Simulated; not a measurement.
**The vacancy V_Se in ZnSe (F-43m) at charge +1**

Wanted: the geometry of V_Se at charge +1 in ZnSe (F-43m), and the states that it brings. We take a cell of 54 host atoms with 1 Se taken out.

Method: plane-wave PAW DFT, r2SCAN and PBEsol; relaxation and single points of a defect supercell at fixed charge in a uniform background.

### 1. The structure

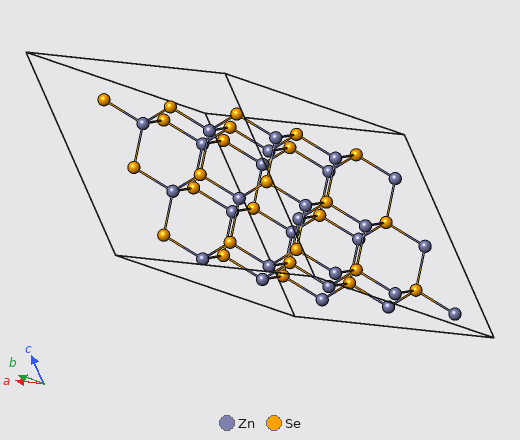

The starting structure, seen from a free direction (zinc blue, selenium orange).

The cell holds 53 atoms: 27 Zn and 26 Se. Its edges and angles: a = 12.017 Å, b = 12.017 Å, c = 12.017 Å, α = 60.0°, β = 60.0°, γ = 60.0°. It derives from ZnSe (space group F-43m). Nearest the centre at fractional (0.417, 0.417, 0.417): Zn44 at 2.45 Å, Zn28 at 2.45 Å, Zn32 at 2.45 Å, Zn27 at 2.45 Å, Se33 at 4.01 Å, Se45 at 4.01 Å, Se29 at 4.01 Å, Se16 at 4.01 Å. The cell carries charge +1.

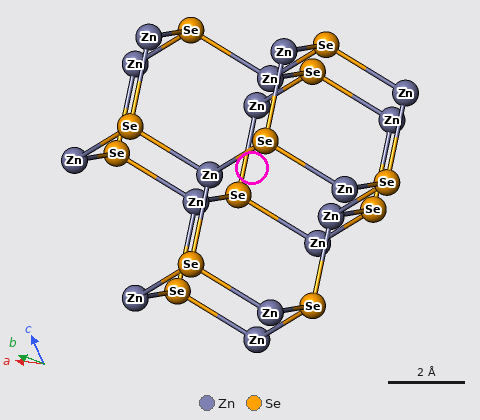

The atoms within 5 Å of the centre. A ring marks the centre wherever it is empty.

Known beforehand: the electronic dielectric constant, 7.48, and the static one, 10.54, computed on the host (DFPT, PBEsol, on the r2SCAN cell), and a cell off the functional's own equilibrium shifts the ionic part.

The cell's shortest repeat is 12.0 Å.

Spin is on, and the cell's moment is fixed at 1 μB.

### 2. Relaxation, r2SCAN

Random displacements of about 0.05 Å break the site symmetry at the start, so that the relaxation can reach a distorted minimum if there is one. Forces are taken at one point at (¼, ¼, ¼). The cell holds 1 electron fewer than the neutral one, with a uniform background that keeps it neutral on the whole. The electron count is odd, so at least one spin is unpaired; this run locks the moment at 1 μB.

Contents of qp1_M1.relax/input.yaml:

```yaml
crystal:
  lattice:
    - [0.0, 8.4973275, 8.4973275]
    - [8.4973275, 0.0, 8.4973275]
    - [8.4973275, 8.4973275, 0.0]
  atoms:
    - { symbol: Zn, position: [0.0, 0.0, 0.0] }
    - { symbol: Se, position: [0.08333333, 0.08333333, 0.08333333] }
    - { symbol: Zn, position: [0.0, 0.0, 0.33333333] }
    - { symbol: Se, position: [0.08333333, 0.08333333, 0.41666667] }
    - { symbol: Zn, position: [0.0, 0.0, 0.66666667] }
    - { symbol: Se, position: [0.08333333, 0.08333333, 0.75] }
    - { symbol: Zn, position: [0.0, 0.33333333, 0.0] }
    - { symbol: Se, position: [0.08333333, 0.41666667, 0.08333333] }
    - { symbol: Zn, position: [0.0, 0.33333333, 0.33333333] }
    - { symbol: Se, position: [0.08333333, 0.41666667, 0.41666667] }
    - { symbol: Zn, position: [0.0, 0.33333333, 0.66666667] }
    - { symbol: Se, position: [0.08333333, 0.41666667, 0.75] }
    - { symbol: Zn, position: [0.0, 0.66666667, 0.0] }
    - { symbol: Se, position: [0.08333333, 0.75, 0.08333333] }
    - { symbol: Zn, position: [0.0, 0.66666667, 0.33333333] }
    - { symbol: Se, position: [0.08333333, 0.75, 0.41666667] }
    - { symbol: Zn, position: [0.0, 0.66666667, 0.66666667] }
    - { symbol: Se, position: [0.08333333, 0.75, 0.75] }
    - { symbol: Zn, position: [0.33333333, 0.0, 0.0] }
    - { symbol: Se, position: [0.41666667, 0.08333333, 0.08333333] }
    - { symbol: Zn, position: [0.33333333, 0.0, 0.33333333] }
    - { symbol: Se, position: [0.41666667, 0.08333333, 0.41666667] }
    - { symbol: Zn, position: [0.33333333, 0.0, 0.66666667] }
    - { symbol: Se, position: [0.41666667, 0.08333333, 0.75] }
    - { symbol: Zn, position: [0.33333333, 0.33333333, 0.0] }
    - { symbol: Se, position: [0.41666667, 0.41666667, 0.08333333] }
    - { symbol: Zn, position: [0.33333333, 0.33333333, 0.33333333] }
    - { symbol: Zn, position: [0.33333333, 0.33333333, 0.66666667] }
    - { symbol: Se, position: [0.41666667, 0.41666667, 0.75] }
    - { symbol: Zn, position: [0.33333333, 0.66666667, 0.0] }
    - { symbol: Se, position: [0.41666667, 0.75, 0.08333333] }
    - { symbol: Zn, position: [0.33333333, 0.66666667, 0.33333333] }
    - { symbol: Se, position: [0.41666667, 0.75, 0.41666667] }
    - { symbol: Zn, position: [0.33333333, 0.66666667, 0.66666667] }
    - { symbol: Se, position: [0.41666667, 0.75, 0.75] }
    - { symbol: Zn, position: [0.66666667, 0.0, 0.0] }
    - { symbol: Se, position: [0.75, 0.08333333, 0.08333333] }
    - { symbol: Zn, position: [0.66666667, 0.0, 0.33333333] }
    - { symbol: Se, position: [0.75, 0.08333333, 0.41666667] }
    - { symbol: Zn, position: [0.66666667, 0.0, 0.66666667] }
    - { symbol: Se, position: [0.75, 0.08333333, 0.75] }
    - { symbol: Zn, position: [0.66666667, 0.33333333, 0.0] }
    - { symbol: Se, position: [0.75, 0.41666667, 0.08333333] }
    - { symbol: Zn, position: [0.66666667, 0.33333333, 0.33333333] }
    - { symbol: Se, position: [0.75, 0.41666667, 0.41666667] }
    - { symbol: Zn, position: [0.66666667, 0.33333333, 0.66666667] }
    - { symbol: Se, position: [0.75, 0.41666667, 0.75] }
    - { symbol: Zn, position: [0.66666667, 0.66666667, 0.0] }
    - { symbol: Se, position: [0.75, 0.75, 0.08333333] }
    - { symbol: Zn, position: [0.66666667, 0.66666667, 0.33333333] }
    - { symbol: Se, position: [0.75, 0.75, 0.41666667] }
    - { symbol: Zn, position: [0.66666667, 0.66666667, 0.66666667] }
    - { symbol: Se, position: [0.75, 0.75, 0.75] }
  host:
    repeats: [3, 3, 3]
    atoms:
      - { symbol: Zn, position: [0.0, 0.0, 0.0] }
      - { symbol: Se, position: [0.25, 0.25, 0.25] }
total_charge: 1
basis:
  ecutwfc: 500
  xc_grid: 2
hamiltonian:
  xc: r2scan
  pseudopotentials: { kind: paw, paw: { folder: soft_1 } }
kpoints:
  mp_grid: { grid: [1, 1, 1], shift: [0.25, 0.25, 0.25] }
magnetization:
  spin_polarized: true
  initial_magnetization: 1
  spin_locking: { lock_magnetization: hard }
scf:
  occupations: { method: fixed }
  max_iter: 100
output:
  forces: true
  charged_corrections:
    epsilon: 7.48
    static_epsilon: 10.54
    defect_position: [0.416667, 0.416667, 0.416667]
relax:
  f_tol: 0.02
  max_steps: 80
  random_displacement: { amplitude: 0.05, seed: 5558 }
checkpoint:
  write: "../qp1_M1.relax.run"
  compress: false
  write_wavefunctions: true
  write_every: 100000
```

On the command line:

```console
$ dft run input.yaml --threads 6 --pin off --max-ram 37683MiB --backend cuda --events-out ev --progress --plain --runs-dir out
```

Numbers of over 12 decimals in the logs are rounded to 6 here.

The program printed:

```text
[... repeated set-up lines and file paths are left out, and long positions are rounded to six places ...]
Warning: This run holds its total moment fixed (magnetization.spin_locking.lock_magnetization: hard) and mixes its density by anderson or broyden (scf.mixing.algorithm, typed or taken by auto). [...]
Engine: dft, x86_64-unknown-linux-gnu
Pseudopotentials: kind: paw
Pseudopotential: Zn, paw, valence charge 12, recommended cutoff 500 eV (meta_gga), soft_1/Zn.paw
Pseudopotential: Se, paw, valence charge 16, recommended cutoff 500 eV (meta_gga), soft_1/Se.paw
Functional definition: r2SCAN
  parameter k0 = 0.174
  parameter k1 = 0.065
  parameter a1 = 4.9479
  exchange = r2scan_x(k0 = k0, k1 = k1, a1 = a1)
  correlation = r2scan_c
device memory: the entry about to start is reckoned to put 10.1 GiB on a device that reports 70.4 GiB free
GPU FFT provider: cuFFT
GPU libraries: cuBLAS 13.8.2, cuFFT 12.4.0, cuSOLVER 12.3.4
Crystal: 53 atoms, lattice volume = 1227.092 Å³
Basis set: ecut = 500 eV, 30923 PW (Γ), exchange–correlation on 180×180×180 points (8 copies of the dense FFT grid, shifted against one another)
Bands: 444, of which v1, the nominal top of the filled ones, is band 370 counted from 1 (369 counted from 0)
Symmetry: 1 space group operations
k-points: 1
Non-local potential: Zn, projectors of the file, l = 0: 2, l = 1: 2, l = 2: 3, l = 3: 1
Non-local potential: Se, projectors of the file, l = 0: 2, l = 1: 2, l = 2: 3, l = 3: 1
PAW form: soft (Blöchl's): semilocal exchange-correlation on the pseudo side does not see the compensation charge
PAW frozen core: Zn, regenerated for the run's functional (the file was generated under x = pbe(κ = 0.804, μ = 0.219515), c = pbe(β = 0.066725))
PAW frozen core: Se, regenerated for the run's functional (the file was generated under x = pbe(κ = 0.804, μ = 0.219515), c = pbe(β = 0.066725))
PAW one-centre angular grid: Zn, 590 points (default); XC on 160 Gauss nodes
PAW one-centre angular grid: Se, 590 points (default); XC on 160 Gauss nodes
Initial density: superposition of atomic densities (chi_scale 0.1, normalization cell, long waves kept (reshape's long-wave potential 0.18 eV rms))
Starting moments: Σ|m| = 1 μB on 53 of 53 sites
Initial wavefunctions: pseudopotential atomic-orbital guess
GPU buffer pool allocated for 729000 grid points (all kernels)
GPU transforms: local potential and band sums: pruned to the plane-wave sphere, on 90×90×90
Functional: x = r2scan, c = r2scan; τ floored in thin density (d = 2e-4 eV/Å³)
SCF iter   1: F=—  HF=-232279.706677 eV  |F-HF|=—  |Δ(HF+E_count)|=         —  Δρ=3.87e-2 (↑3.71e-2 ↓3.87e-2)  dr2=3.83e1  dr2_τ=4.37e-2  dr2_m=4.82e-2  M=1.000 μB ∫|m|=1.014 μB  β_m=1.20  ethr=3.10e-3  ⟨swp⟩=4.0  Hψ=2970  notcnv=0  defer=142
preconditioner: auto → Resta (q_TF=auto, 2.507 Å⁻¹)  ε∞=4.3  [insulator: Δε(μ)=0.657 eV  Ē_g=12.757 eV  n_scr=330 (ndim 8)  ℏωp=23.2 eV  f_vac=0.067  ε∞_Penn≈4.3]
spin=Collinear: Resta preconditioning applied to the charge; magnetization (m = ρ↑ − ρ↓) channel mixes plain (no charge-response kernel on spin).
SCF iter   2: F=—  HF=-232272.118758 eV  |F-HF|=—  |Δ(HF+E_count)|=    7.59e0  Δρ=1.95e-2 (↑1.95e-2 ↓1.94e-2)  dr2=1.11e1  dr2_τ=1.64e-2  dr2_m=1.58e-3  M=1.000 μB ∫|m|=1.118 μB  β_m=1.20  ethr=3.10e-3  ⟨swp⟩=2.0  Hψ=1426  notcnv=0  defer=138  κ⁻¹=1.0e0(r=1)
SCF iter   3: F=—  HF=-232270.171923 eV  |F-HF|=—  |Δ(HF+E_count)|=    1.95e0  Δρ=6.15e-3 (↑6.15e-3 ↓6.01e-3)  dr2=1.33e0  dr2_τ=3.35e-3  dr2_m=2.36e-3  M=1.000 μB ∫|m|=1.125 μB  β_m=1.20  ethr=1.50e-3  ⟨swp⟩=2.0  Hψ=1188  notcnv=0  defer=140  κ⁻¹=1.1e-2(r=2)
SCF iter   4: F=—  HF=-232270.082445 eV  |F-HF|=—  |Δ(HF+E_count)|=   8.95e-2  Δρ=2.38e-3 (↑2.02e-3 ↓2.38e-3)  dr2=2.09e-1  dr2_τ=5.92e-4  dr2_m=4.56e-3  M=1.000 μB ∫|m|=1.100 μB  β_m=1.20  ethr=1.81e-4  ⟨swp⟩=3.0  Hψ=1424  notcnv=0  defer=145  κ⁻¹=5.3e-3(r=3)
SCF iter   5: F=—  HF=-232270.321552 eV  |F-HF|=—  |Δ(HF+E_count)|=   2.39e-1  Δρ=2.07e-3 (↑2.07e-3 ↓1.96e-3)  dr2=1.14e-1  dr2_τ=2.37e-4  dr2_m=2.71e-4  M=1.000 μB ∫|m|=1.097 μB  β_m=1.20  ethr=2.83e-5  ⟨swp⟩=3.0  Hψ=1236  notcnv=0  defer=145  κ⁻¹=1.0e-3(r=4)
SCF iter   6: F=—  HF=-232270.262106 eV  |F-HF|=—  |Δ(HF+E_count)|=   5.94e-2  Δρ=9.75e-4 (↑9.54e-4 ↓9.75e-4)  dr2=2.79e-2  dr2_τ=5.31e-5  dr2_m=3.98e-5  M=1.000 μB ∫|m|=1.099 μB  β_m=1.20  ethr=1.54e-5  ⟨swp⟩=2.0  Hψ=911  notcnv=0  defer=145  κ⁻¹=1.7e-4(r=5)
SCF iter   7: F=—  HF=-232270.235656 eV  |F-HF|=—  |Δ(HF+E_count)|=   2.64e-2  Δρ=3.81e-4 (↑3.81e-4 ↓3.75e-4)  dr2=3.28e-3  dr2_τ=1.54e-5  dr2_m=7.85e-6  M=1.000 μB ∫|m|=1.098 μB  β_m=1.20  ethr=3.77e-6  ⟨swp⟩=2.5  Hψ=1207  notcnv=0  defer=145  κ⁻¹=3.3e-5(r=6)
SCF iter   8: F=—  HF=-232270.241443 eV  |F-HF|=—  |Δ(HF+E_count)|=   5.79e-3  Δρ=2.53e-4 (↑2.44e-4 ↓2.53e-4)  dr2=1.54e-3  dr2_τ=3.50e-6  dr2_m=4.24e-6  M=1.000 μB ∫|m|=1.098 μB  β_m=1.20  ethr=4.44e-7  ⟨swp⟩=2.0  Hψ=1344  notcnv=0  defer=145  κ⁻¹=9.1e-6(r=7)
SCF iter   9: F=—  HF=-232270.242998 eV  |F-HF|=—  |Δ(HF+E_count)|=   1.55e-3  Δρ=1.98e-4 (↑1.98e-4 ↓1.95e-4)  dr2=1.15e-3  dr2_τ=1.82e-6  dr2_m=3.80e-7  M=1.000 μB ∫|m|=1.098 μB  β_m=1.20  ethr=2.08e-7  ⟨swp⟩=2.0  Hψ=1180  notcnv=0  defer=145  κ⁻¹=1.1e-6(r=8)
SCF iter  10: F=—  HF=-232270.242383 eV  |F-HF|=—  |Δ(HF+E_count)|=   6.15e-4  Δρ=8.66e-5 (↑8.63e-5 ↓8.66e-5)  dr2=2.55e-4  dr2_τ=3.77e-7  dr2_m=1.35e-7  M=1.000 μB ∫|m|=1.098 μB  β_m=1.20  ethr=1.56e-7  ⟨swp⟩=2.5  Hψ=1052  notcnv=0  defer=145  κ⁻¹=9.6e-7(r=8)
SCF iter  11: F=—  HF=-232270.242176 eV  |F-HF|=—  |Δ(HF+E_count)|=   2.07e-4  Δρ=1.99e-5 (↑1.89e-5 ↓1.99e-5)  dr2=1.73e-5  dr2_τ=4.17e-8  dr2_m=3.29e-8  M=1.000 μB ∫|m|=1.098 μB  β_m=1.20  ethr=3.44e-8  ⟨swp⟩=2.0  Hψ=1137  notcnv=0  defer=145  κ⁻¹=2.6e-6(r=8)
SCF iter  12: F=-232270.242163 eV  HF=-232270.242166 eV  |F-HF|=2.55e-6  |Δ(HF+E_count)|=   1.02e-5  Δρ=7.28e-6 (↑7.28e-6 ↓6.79e-6)  dr2=1.53e-6  dr2_τ=5.99e-9  dr2_m=5.27e-8  M=1.000 μB ∫|m|=1.098 μB  ethr=1.35e-9  ⟨swp⟩=4.0  Hψ=2761  notcnv=0
SCF 1 converged in 12 iterations: F = -232270.242163 eV  dr2 = 1.53e-6
  greatest PAW one-centre occupation: 1.000 electrons in one spin orbital (limit 2), on the Se atom at site 9 (counted from 0), in its partial waves of l = 2
relax step   1: F+E_penalty+E_count = -232270.24216309 eV  Δ(F+E_penalty+E_count) = +0.000e0 eV  max|allowed force component| = 6.425e-1 eV/Å  Δτ_max = 0.0000 Å  (12 SCF iters, dr2 threshold 1.00e-5 eV, accepted)
[... the SCF cycles and remarks between the steps are left out from here to the last step ...]
[...]
SCF iter   4: F=—  HF=-232270.940282 eV  |F-HF|=—  |Δ(HF+E_count)|=   7.56e-5  Δρ=5.15e-5 (↑5.15e-5 ↓4.79e-5)  dr2=1.19e-4  dr2_τ=2.76e-7  dr2_m=1.45e-6  M=1.000 μB ∫|m|=1.108 μB  β_m=1.20  ethr=2.03e-7  ⟨swp⟩=2.5  Hψ=1180  notcnv=0  defer=145  κ⁻¹=1.4e-3(r=3)
SCF iter   5: F=—  HF=-232270.940737 eV  |F-HF|=—  |Δ(HF+E_count)|=   4.55e-4  Δρ=2.65e-5 (↑2.55e-5 ↓2.65e-5)  dr2=5.75e-5  dr2_τ=8.66e-8  dr2_m=6.04e-7  M=1.000 μB ∫|m|=1.108 μB  β_m=1.20  ethr=1.61e-8  ⟨swp⟩=2.0  Hψ=1174  notcnv=0  defer=141  κ⁻¹=1.2e-3(r=4)
SCF iter   6: F=—  HF=-232270.940746 eV  |F-HF|=—  |Δ(HF+E_count)|=   8.64e-6  Δρ=1.03e-5 (↑1.03e-5 ↓8.49e-6)  dr2=1.04e-5  dr2_τ=9.92e-9  dr2_m=4.77e-8  M=1.000 μB ∫|m|=1.108 μB  β_m=1.20  ethr=7.78e-9  ⟨swp⟩=2.0  Hψ=1226  notcnv=0  defer=140  κ⁻¹=1.1e-4(r=5)
SCF iter   7: F=—  HF=-232270.940746 eV  |F-HF|=—  |Δ(HF+E_count)|=   5.28e-7  Δρ=5.72e-6 (↑5.54e-6 ↓5.72e-6)  dr2=3.31e-6  dr2_τ=4.45e-9  dr2_m=5.16e-9  M=1.000 μB ∫|m|=1.108 μB  β_m=1.20  ethr=1.41e-9  ⟨swp⟩=2.0  Hψ=1199  notcnv=0  defer=140  κ⁻¹=4.9e-5(r=6)
SCF iter   8: F=—  HF=-232270.940746 eV  |F-HF|=—  |Δ(HF+E_count)|=   6.86e-7  Δρ=2.91e-6 (↑2.91e-6 ↓2.70e-6)  dr2=2.69e-7  dr2_τ=1.51e-9  dr2_m=2.09e-8  M=1.000 μB ∫|m|=1.108 μB  β_m=1.20  ethr=4.48e-10  ⟨swp⟩=2.0  Hψ=1227  notcnv=0  defer=140  κ⁻¹=8.4e-6(r=7)
SCF iter   9: F=—  HF=-232270.940747 eV  |F-HF|=—  |Δ(HF+E_count)|=   2.71e-7  Δρ=1.74e-6 (↑1.74e-6 ↓1.74e-6)  dr2=1.33e-7  dr2_τ=3.72e-10  dr2_m=4.08e-10  M=1.000 μB ∫|m|=1.108 μB  β_m=1.20  ethr=1.35e-11  ⟨swp⟩=3.5  Hψ=2588  notcnv=0  κ⁻¹=1.8e-6(r=8)
SCF iter  10: F=-232270.940747 eV  HF=-232270.940747 eV  |F-HF|=1.18e-8  |Δ(HF+E_count)|=   7.43e-8  Δρ=9.61e-7 (↑9.23e-7 ↓9.61e-7)  dr2=4.32e-8  dr2_τ=1.30e-10  dr2_m=4.58e-10  M=1.000 μB ∫|m|=1.108 μB  ethr=1.35e-11  ⟨swp⟩=3.5  Hψ=2367  notcnv=0
SCF 7 converged in 10 iterations: F = -232270.940747 eV  dr2 = 4.32e-8
relax step   7: F+E_penalty+E_count = -232270.94074661 eV  Δ(F+E_penalty+E_count) = -1.059e-3 eV  max|allowed force component| = 7.676e-3 eV/Å  Δτ_max = 0.0198 Å  (10 SCF iters, accepted)
NSCF: frozen V_eff on 1 k-points
the band table was solved once a step of the walk had ended and its energy, with any forces and stress, was formed, with the checks that follow a solve (3926 applications of the Hamiltonian). They found nothing against the state; [...]
iter 1 solved again at ethr=5.87e-12 eV; its pass at ethr=3.10e-3 eV (dr2=4.33e-8 eV) is discarded
SCF iter   1: F=—  HF=-232270.940747 eV  |F-HF|=—  |Δ(HF+E_count)|=         —  Δρ=9.61e-7 (↑9.23e-7 ↓9.61e-7)  dr2=4.32e-8  dr2_τ=1.29e-10  dr2_m=4.56e-10  M=1.000 μB ∫|m|=1.108 μB  β_m=1.20  ethr=5.87e-12  ⟨swp⟩=2.0  Hψ=2945  notcnv=0
SCF iter   2: F=-232270.940747 eV  HF=-232270.940747 eV  |F-HF|=9.60e-9  |Δ(HF+E_count)|=   5.82e-9  Δρ=7.31e-7 (↑7.15e-7 ↓7.31e-7)  dr2=2.88e-8  dr2_τ=7.15e-11  dr2_m=1.72e-11  M=1.000 μB ∫|m|=1.108 μB  ethr=5.84e-12  ⟨swp⟩=3.0  Hψ=1848  notcnv=0
SCF 8 converged in 2 iterations: F = -232270.940747 eV  dr2 = 2.88e-8
NSCF: frozen V_eff on 1 k-points
the band table was solved once a step of the walk had ended and its energy, with any forces and stress, was formed, with the checks that follow a solve (3164 applications of the Hamiltonian). They found nothing against the state; [...]
SCF converged after 2 iterations
Stability not checked: this state was not tested for a lower state beside it, because the mixer in use, unlike msr1, does not test its closes by its own steps (another_mixer; see scf.mixing.algorithm and scf.lower_state_search)
Magnetization: 1.0000 μB (370.0000 up, 369.0000 down)
Absolute magnetization: 1.1184 μB (∫|ρ↑−ρ↓|, with the PAW one-centre terms)
Spin contamination: 0.0032 ħ² per cell (⟨S²⟩ above its minimum at these occupations)
Per-site moments (μB) at R_I (Å): [(6.337734596190803e-5, 1.005995), (0.000400931, 1.005995), (0.0084605, 1.008374), [... 50 left out ...]
Free energy (F): -232270.940747 eV
Harris-Foulkes:  -232270.940747 eV  (|F-HF|=9.60e-9)
Internal energy: -232270.940747 eV  (E = F + TS)
E sigma→0 (E₀):  -232270.940747 eV
Fermi energy:    6.972915 (↑ 6.972915, ↓ 5.909930) eV
--- Per-component energies (eV) ---
  E_band       = -10717.285459
  E_kinetic    = 6825.707080
  E_local      = -131096.827178  (includes V_loc(G=0)·N_el)
  E_nonlocal   = 13112.959849
  E_hartree    = 60565.057827
  E_xc         = -3974.852855
  E_vxc        = -3892.005022  (∫ρ·V_xc dr)
  E_paw        = -107431.073135  (= ΣΔE_a)
  E_vpaw       = -16991.380439  (= ΣTr[D̂ρ^β])
  E_aug_tail   = 0.001947  (compensation charges beyond the density's cutoff)
  E_vtau       = 194.141174  (kinetic-family band-sum trace: ∫τ·v_τ [+ j·A + Jᵃ·Aᵃ] dr)
  E_ewald      = -70221.099867
  E_core_change = -50.814415  (= ΣΔE_core)
  E_smearing   = -0.000000  (= −TS)
  E_closure    = -0.000000  (closes the sum)
  E_deformation_potential = 11.992096  (in the stress; not in F)
  Σ components = -232270.940747   (vs F -232270.940747, Δ=0.00e0)
--- Forces (eV/Å), atoms counted from 1 ---
  atom   1  Zn    -0.00011351    -0.00106528     0.00055528
  atom   2  Se     0.00041190     0.00091552     0.00033980
  [... 9 atoms left out ...]
  atom  12  Se    -0.00028512    -0.00020948     0.00036969
  [... 13 atoms left out ...]
  atom  26  Se    -0.00032210     0.00007381    -0.00135609
  atom  27  Zn    -0.00013260    -0.00074875    -0.00117060
  atom  28  Zn    -0.00299147    -0.00299099     0.00506759
  atom  29  Se    -0.00057467     0.00076855     0.00059245
  [... 1 atom left out ...]
  atom  31  Se     0.00000918     0.00038649     0.00075364
  atom  32  Zn    -0.00262594     0.00470605    -0.00174289
  atom  33  Se    -0.00036100     0.00004740     0.00056297
  [... 10 atoms left out ...]
  atom  44  Zn     0.00768497    -0.00312023    -0.00401032
  atom  45  Se    -0.00049793    -0.00087939    -0.00043879
  [... 8 atoms left out ...]
  max |Σ_I F_I| component: 2.33e-4 eV/Å
--- Charged-cell corrections in eV (Makov–Payne, q = +1.000 e, ε = 10.540) ---
  F (periodic)     = -232270.940747  (uncorrected; the corrections below are reported, never added to it)
  E_corr1          = +0.184287  (monopole, q²α_M/2εL)
  F Makov-Payne    = -232270.756459  (F + E_corr1; no measured alignment; for a localised charge, not one spread in a band: unchecked)
  no potential alignment in this run, which stands beside a crystal: run the host's input off dft write-host-input, and read the two finished runs by dft place-levels (neither reads a slab, a wire or a sheet, whose cell leaves a vacuum)
--- Band table (eV) ---
  k-point 0 ↑: bands = ["-41.6507", "-41.6506", "-41.6483", "-41.6480", [... 436 left out ...] "14.0625", "14.0650", "14.1527", "14.1536"]
  k-point 0 ↓: bands = ["-41.6491", "-41.6490", "-41.6462", "-41.6461", [... 436 left out ...] "14.0691", "14.1468", "14.1588", "14.1595"]
--- Relaxed structure (7 steps of the walk, 5 accepted, 0 SCFs on fresh bases) ---
  F+E_penalty+E_count = -232270.94074661 eV   max|allowed force component| = 7.676e-3 eV/Å
  atoms:
    - { symbol: Zn, position: [0.000228, 0.000624, 0.000184] }
    - { symbol: Se, position: [0.083082, 0.083506, 0.083002] }
    [... 9 atoms left out ...]
    - { symbol: Se, position: [0.083221, 0.417914, 0.747954] }
    [... 13 atoms left out ...]
    - { symbol: Se, position: [0.417775, 0.418249, 0.080334] }
    - { symbol: Zn, position: [0.321082, 0.321593, 0.321067] }
    - { symbol: Zn, position: [0.328472, 0.329130, 0.683001] }
    - { symbol: Se, position: [0.418056, 0.418550, 0.748336] }
    [... 1 atom left out ...]
    - { symbol: Se, position: [0.417326, 0.748407, 0.083398] }
    - { symbol: Zn, position: [0.328641, 0.682952, 0.328810] }
    - { symbol: Se, position: [0.418050, 0.748802, 0.418004] }
    [... 10 atoms left out ...]
    - { symbol: Zn, position: [0.684404, 0.328542, 0.327990] }
    - { symbol: Se, position: [0.748517, 0.418509, 0.418027] }
    [... 8 atoms left out ...]
```

It took 20 s on 1 × NVIDIA H100 80GB HBM3 with 6 threads of AMD EPYC 7R13 (Zen 3), shared host; peak memory 3.3 GiB; 37 s of CPU time.

(Part 1 of 2 ends here.)

[Logs are printed without paths, hosts, clocks, repeated set-up lines and the standing remarks that a program may print on its own settings, such as how far it seeks lower states.]

[Hosts, paths, dates, database ids (printed as entryN), source tags and the programs' standing remarks are cut or masked in the printed files.]

[A defect's name tells the site on which it was built; relaxed atoms can leave that site.]

[For some hosts the program warned that the k-mesh of the response run may be too coarse for force constants and the static dielectric constant; such warnings are not shown here.]
